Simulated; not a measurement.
## Geometry relaxation of AlN (part 1 of 2)

- system: AlN (P6₃mc, 16 atoms in the cell)
- method: DFT, r2SCAN, plane waves, PAW, no spin polarisation

The structure derives from a Materials Project entry. Figures and captions count atoms from 1; the log counts them from 0 in places.

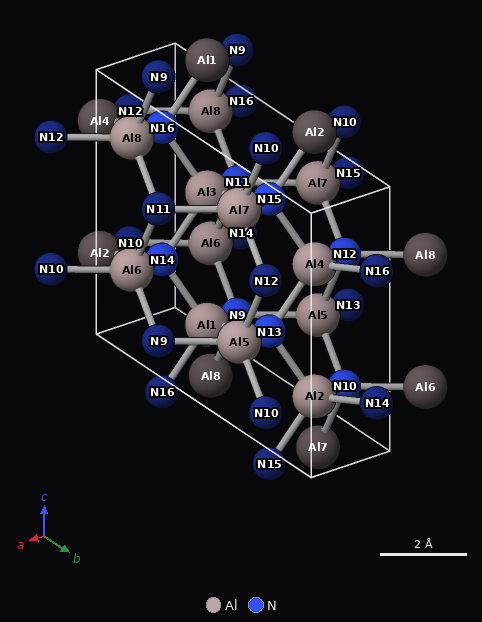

Figure 1. The starting structure (ball-and-stick view of the cell of the calculation, seen slightly off an axis; neighbours outside the cell are drawn fainter; atoms are numbered from 1 in the order of the input). An atom can appear more than once, as a periodic image.

### Input file
```yaml
crystal:
  lattice:
    - [0.0, 0.0, -5.0182572494]
    - [-6.2604088593, 0.0, 0.0]
    - [3.1302044296, 5.4216731102, 0.0]
  atoms:
    - { symbol: Al, position: [0.5032410228, 0.3333333333, 0.1666666667] }
    - { symbol: Al, position: [0.5032410228, 0.8333333333, 0.1666666667] }
    - { symbol: Al, position: [0.5032410228, 0.3333333333, 0.6666666667] }
    - { symbol: Al, position: [0.5032410228, 0.8333333333, 0.6666666667] }
    - { symbol: Al, position: [0.0032410228, 0.6666666667, 0.3333333333] }
    - { symbol: Al, position: [0.0032410228, 0.1666666667, 0.3333333333] }
    - { symbol: Al, position: [0.0032410228, 0.6666666667, 0.8333333333] }
    - { symbol: Al, position: [0.0032410228, 0.1666666667, 0.8333333333] }
    - { symbol: "N", position: [0.1217589772, 0.3333333333, 0.1666666667] }
    - { symbol: "N", position: [0.1217589772, 0.8333333333, 0.1666666667] }
    - { symbol: "N", position: [0.1217589772, 0.3333333333, 0.6666666667] }
    - { symbol: "N", position: [0.1217589772, 0.8333333333, 0.6666666667] }
    - { symbol: "N", position: [0.6217589772, 0.6666666667, 0.3333333333] }
    - { symbol: "N", position: [0.6217589772, 0.1666666667, 0.3333333333] }
    - { symbol: "N", position: [0.6217589772, 0.6666666667, 0.8333333333] }
    - { symbol: "N", position: [0.6217589772, 0.1666666667, 0.8333333333] }
basis:
  ecutwfc: 420
kpoints:
  mp_grid: { grid: [6, 6, 6] }
hamiltonian:
  xc: r2scan
scf:
  occupations: { method: tetrahedron_uncorrected }
output:
  forces: true
  eigenvalues: true
  stress: true
relax:
  adjacent_minimum: "off"
  f_tol: 0.015
  max_steps: 60
  cell: { stress_tol: 0.15 }
```

Launched with:
```bash
dft run input.yaml --threads 2 --pin off --max-ram 5120MiB --backend cpu --events-out ev --progress --plain --runs-dir out
```

### Log
```
Warning: relax: with tetrahedron occupations the Hellmann–Feynman forces and the energy need not agree along the walk (scf.occupations.method in the input reference, under Limitations); prefer a smearing scheme for the relaxation and re-run the relaxed geometry with tetrahedron occupations for the final energies/DOS
Warning: basis.ecutwfc = 420 eV is below the records' recommended 500 eV, and the density's cutoff is lower with it unless basis.ecutrho_ratio is high enough to keep the records' density cutoff: compare with a run at a higher cutoff
Engine: dft, aarch64-unknown-linux-gnu
Pseudopotentials: kind: paw
Pseudopotential: Al, paw, valence charge 3, recommended cutoff 500 eV (meta_gga), Al.paw
Pseudopotential: N, paw, valence charge 5, recommended cutoff 500 eV (meta_gga), N.paw
Functional definition: r2SCAN
  parameter k0 = 0.174
  parameter k1 = 0.065
  parameter a1 = 4.9479
  exchange = r2scan_x(k0 = k0, k1 = k1, a1 = a1)
  correlation = r2scan_c
Crystal: 16 atoms, lattice volume = 170.329 Å³
Basis set: ecut = 420 eV, 3365 PW (Γ), exchange–correlation on 144×180×180 points (64 copies of the dense FFT grid, shifted against one another)
Bands: 48, of which v1, the nominal top of the filled ones, is band 32 counted from 1 (31 counted from 0)
Symmetry: 48 space group operations
Space group: P63mc (ITA 186), of the structure as read, at distance tolerance 5.5e-5 Å
k-points: 28 of 216 (time reversal used)
Non-local potential: Al, projectors of the file, l = 0: 2, l = 1: 2, l = 2: 1
Non-local potential: N, projectors of the file, l = 0: 2, l = 1: 2, l = 2: 1
PAW form: soft (Blöchl's): semilocal exchange-correlation on the pseudo side does not see the compensation charge
PAW frozen core: Al, regenerated for the run's functional (the file was generated under x = pbe(κ = 0.804, μ = 0.2195149727645171), c = pbe(β = 0.06672455060314922))
PAW frozen core: N, regenerated for the run's functional (the file was generated under x = pbe(κ = 0.804, μ = 0.2195149727645171), c = pbe(β = 0.06672455060314922))
PAW one-centre angular grid: Al, 302 points (default); XC on 160 Gauss nodes
PAW one-centre angular grid: N, 302 points (default); XC on 160 Gauss nodes
Initial density: superposition of atomic densities (neutral atoms: chi_scale 0, normalization atom), corrected by the library's trained network
Initial wavefunctions: pseudopotential atomic-orbital guess
Functional: x = r2scan, c = r2scan; τ floored in thin density (d = 2e-4 eV/Å³)
SCF iter   1: F=—  HF=-7427.237831 eV  |F-HF|=—  |Δ(HF+E_count)|=         —  Δρ=6.66e-3  dr2=7.32e-2  dr2_τ=1.18e0  ethr=1.77e-3  ⟨swp⟩=6.8  Hψ=6189  notcnv=0  defer=81
preconditioner: auto → Resta (q_TF=auto, 2.318 Å⁻¹)  ε∞=3.6  [insulator: Δε(μ)=4.579 eV  Ē_g=14.046 eV  n_scr=26 (ndim 8)  ℏωp=22.8 eV  f_vac=0.000  ε∞_Penn≈3.6]
SCF iter   2: F=—  HF=-7427.794848 eV  |F-HF|=—  |Δ(HF+E_count)|=   5.57e-1  Δρ=4.98e-3  dr2=3.24e-2  dr2_τ=8.40e-4  ethr=1.14e-4  ⟨swp⟩=3.0  Hψ=2872  notcnv=0  defer=244
SCF iter   3: F=—  HF=-7427.790198 eV  |F-HF|=—  |Δ(HF+E_count)|=   4.65e-3  Δρ=1.52e-3  dr2=3.92e-3  dr2_τ=1.62e-4  ethr=5.06e-5  ⟨swp⟩=2.1  Hψ=2051  notcnv=0  defer=244
SCF iter   4: F=—  HF=-7427.789777 eV  |F-HF|=—  |Δ(HF+E_count)|=   4.22e-4  Δρ=3.43e-4  dr2=2.58e-4  dr2_τ=3.23e-5  ethr=6.12e-6  ⟨swp⟩=2.0  Hψ=2174  notcnv=0  defer=244
SCF iter   5: F=—  HF=-7427.789754 eV  |F-HF|=—  |Δ(HF+E_count)|=   2.23e-5  Δρ=1.18e-4  dr2=2.69e-5  dr2_τ=4.14e-7  ethr=4.03e-7  ⟨swp⟩=3.0  Hψ=2200  notcnv=0  defer=244
SCF iter   6: F=—  HF=-7427.789719 eV  |F-HF|=—  |Δ(HF+E_count)|=   3.56e-5  Δρ=2.68e-5  dr2=1.46e-6  dr2_τ=1.96e-8  ethr=4.21e-8  ⟨swp⟩=3.0  Hψ=2180  notcnv=0  defer=244
SCF iter   7: F=-7427.789719 eV  HF=-7427.789719 eV  |F-HF|=3.14e-9  |Δ(HF+E_count)|=   1.14e-7  Δρ=2.26e-6  dr2=1.05e-8  dr2_τ=9.89e-11  ethr=1.56e-10  ⟨swp⟩=3.0  Hψ=4550  notcnv=0
SCF 1 converged in 7 iterations: F = -7427.789719 eV  dr2 = 1.05e-8
  greatest PAW one-centre occupation: 0.793 electrons in one spin orbital (limit 2), on the N atom at site 15 (counted from 0), in its partial waves of l = 0
relax step   1: F+E_penalty+E_count = -7427.78971871 eV  Δ(F+E_penalty+E_count) = +0.000e0 eV  max|allowed force component| = 5.662e-3 eV/Å  Δτ_max = 0.0000 Å  P = -4.640 GPa  Ω = 170.329 Å³  (7 SCF iters, dr2 threshold 1.00e-7 eV, accepted)
Crystal: 16 atoms, lattice volume = 168.246 Å³
Basis set: ecut = 420 eV, 3317 PW (Γ), exchange–correlation on 144×180×180 points (64 copies of the dense FFT grid, shifted against one another)
Initial density: handed on by an earlier stage of this run
Initial wavefunctions: those handed on with the density
iter 1 solved again at ethr=1.91e-5 eV; its pass at ethr=3.10e-3 eV (dr2=1.22e-2 eV) is discarded
SCF iter   1: F=—  HF=-7427.839642 eV  |F-HF|=—  |Δ(HF+E_count)|=         —  Δρ=2.60e-3  dr2=1.31e-2  dr2_τ=6.51e-3  ethr=1.91e-5  ⟨swp⟩=4.8  Hψ=5038  notcnv=0
preconditioner: auto → Resta (q_TF=auto, 2.322 Å⁻¹)  ε∞=3.6  [insulator: Δε(μ)=4.796 eV  Ē_g=14.114 eV  n_scr=26 (ndim 8)  ℏωp=22.9 eV  f_vac=0.000  ε∞_Penn≈3.6]
SCF iter   2: F=—  HF=-7427.839397 eV  |F-HF|=—  |Δ(HF+E_count)|=   2.46e-4  Δρ=6.69e-4  dr2=8.48e-4  dr2_τ=2.71e-4  ethr=1.91e-5  ⟨swp⟩=2.1  Hψ=2577  notcnv=0
SCF iter   3: F=—  HF=-7427.839404 eV  |F-HF|=—  |Δ(HF+E_count)|=   6.89e-6  Δρ=3.25e-4  dr2=1.39e-4  dr2_τ=6.45e-6  ethr=1.33e-6  ⟨swp⟩=4.1  Hψ=2570  notcnv=0  defer=1
SCF iter   4: F=—  HF=-7427.839410 eV  |F-HF|=—  |Δ(HF+E_count)|=   6.17e-6  Δρ=4.24e-5  dr2=2.14e-6  dr2_τ=1.34e-7  ethr=2.17e-7  ⟨swp⟩=3.5  Hψ=2504  notcnv=0  defer=1
SCF iter   5: F=-7427.839410 eV  HF=-7427.839410 eV  |F-HF|=7.24e-8  |Δ(HF+E_count)|=   3.64e-7  Δρ=1.09e-5  dr2=1.18e-7  dr2_τ=1.09e-8  ethr=2.50e-9  ⟨swp⟩=3.5  Hψ=3289  notcnv=0
SCF 2 converged in 5 iterations: F = -7427.839410 eV  dr2 = 1.18e-7
  greatest PAW one-centre occupation: 0.794 electrons in one spin orbital (limit 2), on the N atom at site 15 (counted from 0), in its partial waves of l = 0
relax step   2: F+E_penalty+E_count = -7427.83941000 eV  Δ(F+E_penalty+E_count) = -4.969e-2 eV  max|allowed force component| = 6.808e-4 eV/Å  Δτ_max = 0.0000 Å  P = -2.155 GPa  Ω = 168.246 Å³  energy of the carried Pulay correction = +5.381e-3 eV  (5 SCF iters, dr2 threshold 1.60e-6 eV, accepted)
Crystal: 16 atoms, lattice volume = 166.479 Å³
Basis set: ecut = 420 eV, 3263 PW (Γ), exchange–correlation on 144×180×180 points (64 copies of the dense FFT grid, shifted against one another)
iter 1 solved again at ethr=1.43e-5 eV; its pass at ethr=3.10e-3 eV (dr2=9.18e-3 eV) is discarded
SCF iter   1: F=—  HF=-7427.855857 eV  |F-HF|=—  |Δ(HF+E_count)|=         —  Δρ=2.27e-3  dr2=9.82e-3  dr2_τ=4.87e-3  ethr=1.43e-5  ⟨swp⟩=3.7  Hψ=4840  notcnv=0
preconditioner: auto → Resta (q_TF=auto, 2.326 Å⁻¹)  ε∞=3.6  [insulator: Δε(μ)=4.890 eV  Ē_g=14.198 eV  n_scr=26 (ndim 8)  ℏωp=23.0 eV  f_vac=0.000  ε∞_Penn≈3.6]
SCF iter   2: F=—  HF=-7427.855627 eV  |F-HF|=—  |Δ(HF+E_count)|=   2.30e-4  Δρ=5.81e-4  dr2=6.39e-4  dr2_τ=2.02e-4  ethr=1.43e-5  ⟨swp⟩=2.1  Hψ=2572  notcnv=0
SCF iter   3: F=—  HF=-7427.855623 eV  |F-HF|=—  |Δ(HF+E_count)|=   3.97e-6  Δρ=2.80e-4  dr2=1.01e-4  dr2_τ=4.75e-6  ethr=9.98e-7  ⟨swp⟩=4.1  Hψ=2584  notcnv=0
SCF iter   4: F=-7427.855627 eV  HF=-7427.855627 eV  |F-HF|=2.56e-8  |Δ(HF+E_count)|=   4.32e-6  Δρ=3.66e-5  dr2=1.56e-6  dr2_τ=9.86e-8  ethr=2.50e-9  ⟨swp⟩=3.0  Hψ=5045  notcnv=0
SCF 3 converged in 4 iterations: F = -7427.855627 eV  dr2 = 1.56e-6
relax step   3: F+E_penalty+E_count = -7427.85562722 eV  Δ(F+E_penalty+E_count) = -1.622e-2 eV  max|allowed force component| = 2.578e-3 eV/Å  Δτ_max = 0.0002 Å  P = +0.071 GPa  Ω = 166.479 Å³  energy of the carried Pulay correction = +9.999e-3 eV  (4 SCF iters, dr2 threshold 1.60e-6 eV, accepted)
Initial wavefunctions: pseudopotential atomic-orbital guess (no wavefunctions were taken with the density)
iter 1 solved again at ethr=6.86e-9 eV; its pass at ethr=3.10e-3 eV (dr2=4.39e-6 eV) is discarded
SCF iter   1: F=—  HF=-7427.846574 eV  |F-HF|=—  |Δ(HF+E_count)|=         —  Δρ=1.05e-4  dr2=4.21e-6  dr2_τ=5.14e-6  ethr=6.86e-9  ⟨swp⟩=9.4  Hψ=11523  notcnv=0  defer=1
preconditioner: auto → Resta (q_TF=auto, 2.326 Å⁻¹)  ε∞=3.6  [insulator: Δε(μ)=4.878 eV  Ē_g=14.179 eV  n_scr=26 (ndim 8)  ℏωp=23.0 eV  f_vac=0.000  ε∞_Penn≈3.6]
SCF iter   2: F=—  HF=-7427.846584 eV  |F-HF|=—  |Δ(HF+E_count)|=   9.67e-6  Δρ=4.96e-5  dr2=9.39e-7  dr2_τ=4.92e-7  ethr=6.58e-9  ⟨swp⟩=2.3  Hψ=2475  notcnv=0
SCF iter   3: F=—  HF=-7427.846586 eV  |F-HF|=—  |Δ(HF+E_count)|=   2.16e-6  Δρ=1.40e-5  dr2=1.22e-7  dr2_τ=5.38e-8  ethr=1.47e-9  ⟨swp⟩=3.0  Hψ=2688  notcnv=0
SCF iter   4: F=—  HF=-7427.846586 eV  |F-HF|=—  |Δ(HF+E_count)|=   1.67e-7  Δρ=2.03e-6  dr2=5.48e-9  dr2_τ=6.62e-10  ethr=1.91e-10  ⟨swp⟩=2.6  Hψ=2479  notcnv=0
SCF iter   5: F=-7427.846586 eV  HF=-7427.846586 eV  |F-HF|=2.36e-11  |Δ(HF+E_count)|=  9.79e-10  Δρ=1.85e-7  dr2=3.79e-11  dr2_τ=9.43e-12  ethr=2.25e-12  ⟨swp⟩=4.0  Hψ=3709  notcnv=0
SCF 4 converged in 5 iterations: F = -7427.846586 eV  dr2 = 3.79e-11
relax step   4: F+E_penalty+E_count = -7427.84658597 eV  Δ(F+E_penalty+E_count) = +9.041e-3 eV  max|allowed force component| = 2.585e-3 eV/Å  Δτ_max = 0.0000 Å  P = -0.035 GPa  Ω = 166.479 Å³  stress off target by 3.87e-2 GPa  SCF on the basis re-selected at this cell (its energy is not comparable with the rows above)  (5 SCF iters)
```

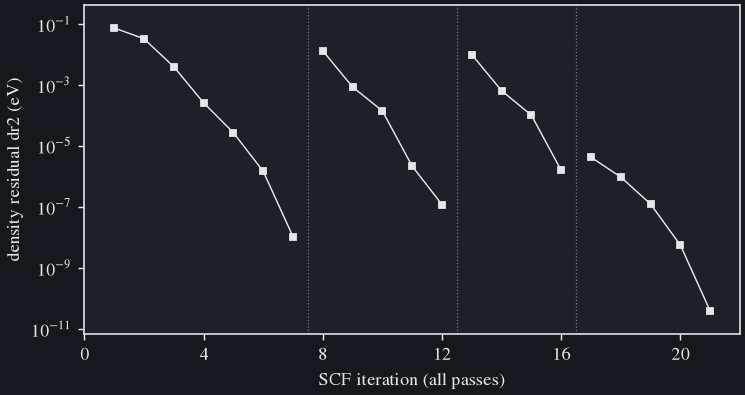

Figure 2. Convergence of the self-consistent field: density residual dr2 against the SCF iteration. The dotted lines part the SCF passes of the relaxation: geometry steps, rejected trials and re-solves on a re-selected basis. The passes take 7, 5, 4 and 5 iterations.

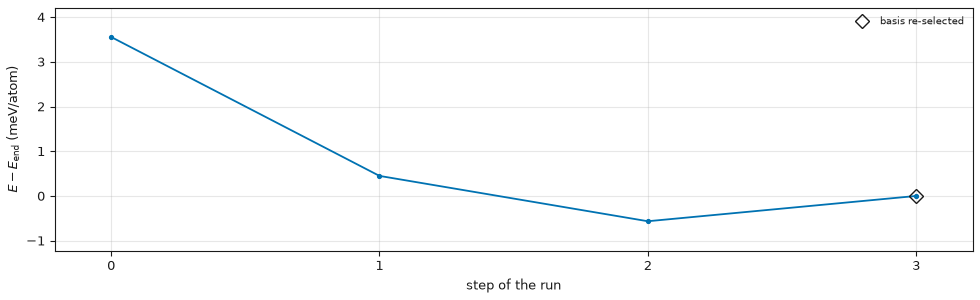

Figure 3. Progress of the relaxation, step by step (the first geometry is step 0 here and step 1 in the log).

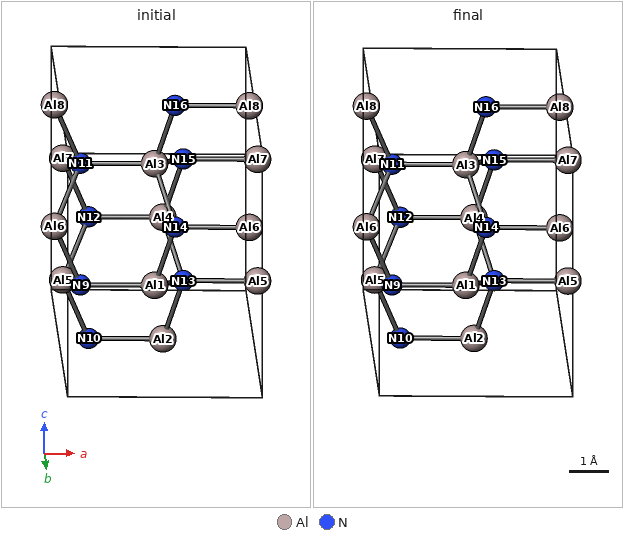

Figure 4. Before (left) and after (right) the relaxation, at one scale (ball-and-stick view of the cell of the calculation, seen at an oblique angle). The energy falls by 4.1 meV per atom in 2 geometry steps. Largest force component: 0.0057 eV/Å at the start, 0.0026 eV/Å at the end. Pressure: −4.64 GPa at the start and −0.04 GPa at the end. No atom moves by more than 0.005 Å relative to the cell. Cell: a 5.018 → 4.979 Å (−0.8 %), b = c 6.260 → 6.214 Å (−0.7 %). Volume −2.3 %. Among the contacts that change: Al1–N9 1.914 → 1.900 Å, Al1–N13 1.903 → 1.888 Å. The space group stays P6_3mc (No. 186). A last SCF at the same geometry on a re-selected plane-wave basis shifts the energy by +0.6 meV per atom. (Atoms are counted from 1 in the order of the input.)

```
basis re-selected at this cell: Δ(F+E_penalty+E_count) = +9.041e-3 eV, ΔP = -0.106 GPa vs the last step (what re-selecting the basis moved, of the pressure what is left beyond the Pulay correction that the steps carried, after the strain that the cell walked since its last selection, with what the two solves' SCF thresholds leave and, on support functions, any second-order correction that the steps lacked; it is no measure of the basis error at this ecutwfc). This SCF's stress stands 3.87e-2 GPa from its target on what of the cell is left free (relax.cell.stress_tol is 1.50e-1 GPa) and its largest allowed force component is 2.58e-3 eV/Å (relax.f_tol is 1.50e-2 eV/Å): within both
SCF converged after 5 iterations
Free energy (F): -7427.846586 eV
Harris-Foulkes:  -7427.846586 eV  (|F-HF|=2.36e-11)
Internal energy: -7427.846586 eV  (E = F + TS)
E sigma→0 (E₀):  -7427.846586 eV
Fermi energy:    6.926760 eV
```

The run behind this (16 atoms in its input) took 54 s (wall time) on 2 threads of Arm Neoverse V1, with a peak memory of 0.6 GiB. The host was shared with other jobs. The program was a development build.
